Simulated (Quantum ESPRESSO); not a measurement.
# Carriers in CdBr2

How do electrons and holes move in CdBr2? Find the band edges, their curvature and the transport coefficients against doping.

Program: Quantum ESPRESSO 7.5. Level of theory: DFT LDA, scalar-relativistic, plane waves, GBRV ultrasoft pseudopotentials. Results are calculated unless marked as measured.

The database entry behind the starting cell has ideal inner coordinates that were not refined, so it need not match the best structure at ambient conditions.

## Step 1: Set-up

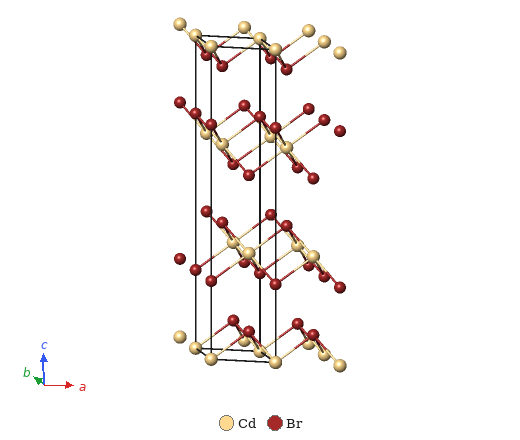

The cell as given, slightly off an axis (cadmium orange, bromine red). 2×2×1 cells are drawn. This picture shows the conventional cell, with its axes. Bonds to atoms that aren't drawn are left out. Some periodic images of atoms are drawn too.

As a file:

```cif
data_structure
_symmetry_space_group_name_H-M 'R-3m:H'
_symmetry_Int_Tables_number 166
_cell_length_a 3.9500
_cell_length_b 3.9500
_cell_length_c 18.6700
_cell_angle_alpha 90.000
_cell_angle_beta 90.000
_cell_angle_gamma 120.000
_cell_volume 252.27
loop_
_atom_site_label
_atom_site_type_symbol
_atom_site_symmetry_multiplicity
_atom_site_Wyckoff_symbol
_atom_site_fract_x
_atom_site_fract_y
_atom_site_fract_z
_atom_site_occupancy
Cd1 Cd 3 a 0.00000 0.00000 0.00000 1
Br1 Br 6 c 0.33333 0.66667 0.91667 1
```

## Step 2: A first look on a coarse mesh

A coarse mesh with broad smearing shows cheaply whether there is a gap and how far the cell is from rest. The later settings follow from it.

Input file probe.in:

```
&CONTROL
  calculation = 'scf'
  prefix      = 'x'
  outdir      = './tmp'
  pseudo_dir  = './pseudo'
  tprnfor     = .true.
  tstress     = .true.
  verbosity   = 'high'
/
&SYSTEM
  ibrav       = 0
  nat         = 3
  ntyp        = 2
  ecutwfc     = 40.0
  ecutrho     = 240.0
  occupations = 'smearing'
  smearing    = 'gaussian'
  degauss     = 0.01
/
&ELECTRONS
  conv_thr         = 1.0d-07
  mixing_beta      = 0.7
  electron_maxstep = 100
/
ATOMIC_SPECIES
 Cd    112.4140  Cd.upf
 Br     79.9040  Br.upf
CELL_PARAMETERS angstrom
     1.975000142    1.140266864    6.223333000
    -1.975000142    1.140266864    6.223333000
     0.000000000   -2.280533727    6.223333000
ATOMIC_POSITIONS crystal
 Cd     0.000000000   0.000000000   0.000000000
 Br     0.250000000   0.250000000   0.250000000
 Br     0.750000000   0.750000000   0.750000000
K_POINTS automatic
 6 6 6 0 0 0
```

Run with:

```bash
> OMP_NUM_THREADS=1 mpirun -n 4 pw.x -nk 4 -in probe.in > probe.out
```

The program printed:

```text
Program PWSCF v.7.5

     This program is part of the open-source Quantum ESPRESSO suite
     for quantum simulation of materials; please cite
         "P. Giannozzi et al., J. Phys.:Condens. Matter 21 395502 (2009);
         "P. Giannozzi et al., J. Phys.:Condens. Matter 29 465901 (2017);
         "P. Giannozzi et al., J. Chem. Phys. 152 154105 (2020);
     in publications or presentations arising from this work. More details at

     Message from routine setup:
     using ibrav=0 with symmetry is DISCOURAGED, use correct ibrav instead

     G-vector sticks info
     --------------------
     sticks:   dense  smooth     PW     G-vecs:    dense   smooth      PW
     Sum        1705    1131    363                35697    19337    3519

     Using Slab Decomposition

     bravais-lattice index     =            0
     lattice parameter (alat)  =      12.5252  a.u.
     unit-cell volume          =     567.4721 (a.u.)^3
     number of atoms/cell      =            3
     number of atomic types    =            2
     number of electrons       =        26.00
     number of Kohn-Sham states=           17
     kinetic-energy cutoff     =      40.0000  Ry
     charge density cutoff     =     240.0000  Ry
     scf convergence threshold =      1.0E-07
     mixing beta               =       0.7000
     number of iterations used =            8  plain     mixing
     Exchange-correlation=  SLA  PZ   NOGX NOGC
                           (   1   1   0   0   0   0   0)

     celldm(1)=  12.525151  celldm(2)=   0.000000  celldm(3)=   0.000000
     celldm(4)=   0.000000  celldm(5)=   0.000000  celldm(6)=   0.000000

     crystal axes: (cart. coord. in units of alat)
               a(1) = (   0.297977   0.172037   0.938942 )
               a(2) = (  -0.297977   0.172037   0.938942 )
               a(3) = (   0.000000  -0.344074   0.938942 )

     reciprocal axes: (cart. coord. in units 2 pi/alat)
               b(1) = (  1.677981  0.968783  0.355009 )
               b(2) = ( -1.677981  0.968783  0.355009 )
               b(3) = (  0.000000 -1.937565  0.355009 )

     PseudoPot. # 1 for Cd read from file:
     ./pseudo/Cd.upf
     Pseudo is Ultrasoft + core correction, Zval = 12.0
     Using radial grid of  889 points,  6 beta functions with:
                l(1) =   0
                l(2) =   0
                l(3) =   1
                l(4) =   1
                l(5) =   2
                l(6) =   2
     Q(r) pseudized with  6 coefficients,  rinner =    1.000   1.000   1.000
                                                       1.000   1.000

     PseudoPot. # 2 for Br read from file:
     ./pseudo/Br.upf
     Pseudo is Ultrasoft + core correction, Zval =  7.0
     Using radial grid of  879 points,  6 beta functions with:
                l(1) =   0
                l(2) =   0
                l(3) =   1
                l(4) =   1
                l(5) =   2
                l(6) =   2
     Q(r) pseudized with  8 coefficients,  rinner =    1.100   1.100   1.100
                                                       1.100   1.100

     atomic species   valence    mass     pseudopotential
     Cd               12.00   112.41400     Cd( 1.00)
     Br                7.00    79.90400     Br( 1.00)

     12 Sym. Ops., with inversion, found

                                    s                        frac. trans.

      isym =  1     identity

 cryst.   s( 1) = (     1          0          0      )
                  (     0          1          0      )
                  (     0          0          1      )

 cart.    s( 1) = (  1.0000000  0.0000000  0.0000000 )
                  (  0.0000000  1.0000000 -0.0000000 )
                  (  0.0000000  0.0000000  1.0000000 )

      isym =  2     180 deg rotation - cart. axis [1,0,0]

 cryst.   s( 2) = (     0         -1          0      )
                  (    -1          0          0      )
                  (     0          0         -1      )

 cart.    s( 2) = (  1.0000000 -0.0000000 -0.0000000 )
                  (  0.0000000 -1.0000000  0.0000000 )
                  (  0.0000000 -0.0000000 -1.0000000 )

      isym =  3     120 deg rotation - cryst. axis [0,0,1]

 cryst.   s( 3) = (     0          1          0      )
                  (     0          0          1      )
                  (     1          0          0      )

 cart.    s( 3) = ( -0.5000000 -0.8660254  0.0000000 )
                  (  0.8660254 -0.5000000  0.0000000 )
                  (  0.0000000 -0.0000000  1.0000000 )

      isym =  4     120 deg rotation - cryst. axis [0,0,-1]

 cryst.   s( 4) = (     0          0          1      )
                  (     1          0          0      )
                  (     0          1          0      )

 cart.    s( 4) = ( -0.5000000  0.8660254 -0.0000000 )
                  ( -0.8660254 -0.5000000  0.0000000 )
                  ( -0.0000000  0.0000000  1.0000000 )

      isym =  5     180 deg rotation - cryst. axis [0,1,0]

 cryst.   s( 5) = (    -1          0          0      )
[...]
cart.    s( 5) = ( -0.5000000 -0.8660254  0.0000000 )
[...]
isym =  6     180 deg rotation - cryst. axis [1,1,0]

 cryst.   s( 6) = (     0          0         -1      )
[...]
cart.    s( 6) = ( -0.5000000  0.8660254 -0.0000000 )
[...]
isym =  7     inversion

 cryst.   s( 7) = (    -1          0          0      )
[...]
cart.    s( 7) = ( -1.0000000 -0.0000000 -0.0000000 )
[...]
isym =  8     inv. 180 deg rotation - cart. axis [1,0,0]

 cryst.   s( 8) = (     0          1          0      )
[...]
cart.    s( 8) = ( -1.0000000  0.0000000  0.0000000 )
[...]
isym =  9     inv. 120 deg rotation - cryst. axis [0,0,1]

 cryst.   s( 9) = (     0         -1          0      )
[...]
cart.    s( 9) = (  0.5000000  0.8660254 -0.0000000 )
[...]
isym = 10     inv. 120 deg rotation - cryst. axis [0,0,-1]

 cryst.   s(10) = (     0          0         -1      )
[...]
cart.    s(10) = (  0.5000000 -0.8660254  0.0000000 )
[...]
isym = 11     inv. 180 deg rotation - cryst. axis [0,1,0]

 cryst.   s(11) = (     1          0          0      )
                  (     0          0          1      )
                  (     0          1          0      )

 cart.    s(11) = (  0.5000000  0.8660254 -0.0000000 )
                  (  0.8660254 -0.5000000  0.0000000 )
                  (  0.0000000  0.0000000  1.0000000 )

[...]
occupation numbers
[...]
k =-0.0000 1.2917-0.0592 (  2430 PWs)   bands (ev):

[...]
occupation numbers
[...]
k =-0.0000 0.9688-0.0000 (  2414 PWs)   bands (ev):

[...]
k =-0.0000 0.6459 0.0592 (  2425 PWs)   bands (ev):

[...]
k =-0.2797-0.1615 0.2958 (  2439 PWs)   bands (ev):

[...]
k =-0.2797 1.4532-0.0000 (  2431 PWs)   bands (ev):

[...]
k =-0.2797 1.1302 0.0592 (  2416 PWs)   bands (ev):

[...]
k =-0.2797 0.8073 0.1183 (  2414 PWs)   bands (ev):

[...]
k = 1.1187 0.6459-0.2958 (  2438 PWs)   bands (ev):

[...]
k = 1.1187 0.3229-0.2367 (  2419 PWs)   bands (ev):

[...]
k = 1.1187-0.0000-0.1775 (  2408 PWs)   bands (ev):

[...]
occupation numbers
[...]
k = 0.8390 0.4844-0.1775 (  2409 PWs)   bands (ev):

[...]
occupation numbers
[...]
k =-0.0000-0.0000 0.3550 (  2418 PWs)   bands (ev):

[...]
occupation numbers
[...]
k =-0.0000 1.6146 0.0592 (  2426 PWs)   bands (ev):

[...]
occupation numbers
[...]
k =-0.0000 1.2917 0.1183 (  2430 PWs)   bands (ev):

[...]
11.6184

     occupation numbers
[...]
0.0000

          k = 1.3983 0.8073-0.2367 (  2428 PWs)   bands (ev):

[...]
11.9315

     occupation numbers
[...]
0.0000

          k = 1.3983 0.4844-0.1775 (  2428 PWs)   bands (ev):

   -10.0546  -9.9400  -3.3989  -3.3463  -3.2011  -3.1840  -3.1110  -0.0376
     1.3837   2.1084   2.5517   2.7846   3.2401   7.6795  10.3699  10.8660
    11.3675

     occupation numbers
     1.0000   1.0000   1.0000   1.0000   1.0000   1.0000   1.0000   1.0000
     1.0000   1.0000   1.0000   1.0000   1.0000   0.0000   0.0000   0.0000
     0.0000

          k = 0.0000 0.0000-0.5325 (  2412 PWs)   bands (ev):

   -10.3221 -10.0390  -3.4771  -3.4771  -3.3085  -3.1432  -3.1432   0.5363
     1.9179   2.8995   2.8995   3.5282   3.5282   7.5266   8.6184  11.6165
    11.6165

     occupation numbers
     1.0000   1.0000   1.0000   1.0000   1.0000   1.0000   1.0000   1.0000
     1.0000   1.0000   1.0000   1.0000   1.0000   0.0000   0.0000   0.0000
     0.0000

     the Fermi energy is     4.2217 ev

!    total energy              =    -207.81686946 Ry
     estimated scf accuracy    <          7.5E-09 Ry
     smearing contrib. (-TS)   =      -0.00000000 Ry
     internal energy E=F+TS    =    -207.81686946 Ry

     The total energy is F=E-TS. E is the sum of the following terms:
     one-electron contribution =     -57.52945389 Ry
     hartree contribution      =      45.55379590 Ry
     xc contribution           =     -90.66881215 Ry
     ewald contribution        =    -105.17239933 Ry

     convergence has been achieved in   7 iterations

     negative rho (up, down):  2.112E-02 0.000E+00

     Forces acting on atoms (cartesian axes, Ry/au):

     atom    1 type  1   force =    -0.00000000    0.00000000   -0.00000000
     atom    2 type  2   force =     0.00000000   -0.00000000    0.00457227
     atom    3 type  2   force =    -0.00000000   -0.00000000   -0.00457227
     The non-local contrib.  to forces
     atom    1 type  1   force =     0.00000000    0.00000000    0.00000000
     atom    2 type  2   force =     0.00000000   -0.00000000   -0.00715108
     atom    3 type  2   force =     0.00000000   -0.00000000    0.00715108
     The ionic contribution  to forces
     atom    1 type  1   force =    -0.00000000    0.00000000    0.00000000
     atom    2 type  2   force =    -0.00000000    0.00000000   -7.81772013
     atom    3 type  2   force =     0.00000000   -0.00000000    7.81772013
     The local contribution  to forces
     atom    1 type  1   force =    -0.00000000   -0.00000000   -0.00000000
     atom    2 type  2   force =     0.00000000   -0.00000000    7.84110632
     atom    3 type  2   force =    -0.00000000    0.00000000   -7.84110632
     The core correction contribution to forces
     atom    1 type  1   force =     0.00000000    0.00000000   -0.00000000
     atom    2 type  2   force =    -0.00000000    0.00000000   -0.01171593
     atom    3 type  2   force =     0.00000000   -0.00000000    0.01171593
     The Hubbard contrib.    to forces
     atom    1 type  1   force =     0.00000000    0.00000000    0.00000000
     atom    2 type  2   force =     0.00000000    0.00000000    0.00000000
     atom    3 type  2   force =     0.00000000    0.00000000    0.00000000
     The SCF correction term to forces
     atom    1 type  1   force =     0.00000000    0.00000000   -0.00000000
     atom    2 type  2   force =    -0.00000000    0.00000000    0.00005309
     atom    3 type  2   force =     0.00000000   -0.00000000   -0.00005309

     Total force =     0.006466     Total SCF correction =     0.000075

     Computing stress (Cartesian axis) and pressure

     negative rho (up, down):  2.112E-02 0.000E+00
          total   stress  (Ry/bohr**3)                   (kbar)     P=      -12.47
  -0.00008472  -0.00000000  -0.00000000          -12.46       -0.00       -0.00
  -0.00000000  -0.00008472   0.00000000           -0.00      -12.46        0.00
  -0.00000000   0.00000000  -0.00008493           -0.00        0.00      -12.49

     kinetic stress (kbar)   7864.79     -0.00      0.00
                               -0.00   7864.79     -0.00
                                0.00     -0.00   7911.71

     local   stress (kbar)  -2203.19     -0.00     -0.00
                               -0.00  -2203.19     -0.00
                               -0.00     -0.00  13673.14

     nonloc. stress (kbar)  -2654.55      0.00      0.00
                               -0.00  -2654.55      0.00
                                0.00      0.00  -2666.57

     hartree stress (kbar)   6295.63      0.00     -0.00
                                0.00   6295.63      0.00
                               -0.00      0.00   -782.40

     exc-cor stress (kbar)  13863.22      0.00      0.00
                                0.00  13863.22      0.00
                                0.00      0.00  13863.22

     corecor stress (kbar) -17034.37     -0.00      0.00
                               -0.00 -17034.37     -0.00
                                0.00     -0.00 -17035.88

     ewald   stress (kbar)  -6144.00      0.00      0.00
                                0.00  -6144.00     -0.00
                                0.00     -0.00 -14975.71

     hubbard stress (kbar)      0.00      0.00      0.00
                                0.00      0.00      0.00
                                0.00      0.00      0.00

     DFT-D   stress (kbar)      0.00      0.00      0.00
[...]
XDM     stress (kbar)      0.00      0.00      0.00
[...]
dft-nl  stress (kbar)      0.00      0.00      0.00
                                0.00      0.00      0.00
                                0.00      0.00      0.00

     TS-vdW  stress (kbar)      0.00      0.00      0.00
                                0.00      0.00      0.00
                                0.00      0.00      0.00

     MDB     stress (kbar)      0.00      0.00      0.00
                                0.00      0.00      0.00
                                0.00      0.00      0.00

     3D-RISM stress (kbar)      0.00      0.00      0.00
                                0.00      0.00      0.00
                                0.00      0.00      0.00

     Writing all to output data dir ./tmp/x.save/ :
     XML data file, charge density, pseudopotentials, collected wavefunctions

   JOB DONE.
```

The job ended after 19 s (4 MPI ranks of Arm Neoverse V1, shared host; peak memory 0.1 GiB).

This step gave:

| Item | Value |
| --- | --- |
| free energy | -2827.4926 eV |
| energy per atom | -942.4975 eV |
| volume per atom | 28.03 Å³ |
| pressure | -1.247 GPa |
| gap on the ground-state mesh | 2.533 eV |

Force by atom:

```csv
atom,x (eV/Å),y (eV/Å),z (eV/Å),size
Cd1,0.000,0.000,0.000,0.000
Br2,0.000,0.000,0.118,0.118
Br3,0.000,0.000,-0.118,0.118
```

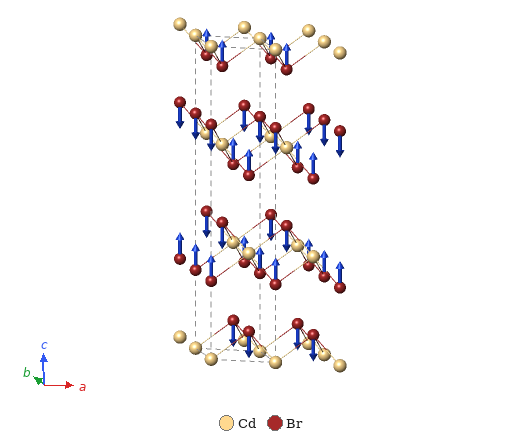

Force as arrows, the longest 0.118 eV/Å. Bonds to atoms that aren't drawn are left out. 2×2×1 conventional cells are drawn. Some periodic images of atoms are drawn too.

The cell starts stretched (-1.2 GPa), and the mesh shows a gap of 2.53 eV.

(Part 1 of 6 ends here.)

[Launcher and loader lines and one remark on files are left out of these logs.]

[Logs are printed without paths, hosts, clocks, repeated set-up lines and the standing remarks that a program may print on its own settings, such as how far it seeks lower states.]

[Hosts, paths, dates, database ids (printed as entryN), source tags and the programs' standing remarks are cut or masked in the printed files.]
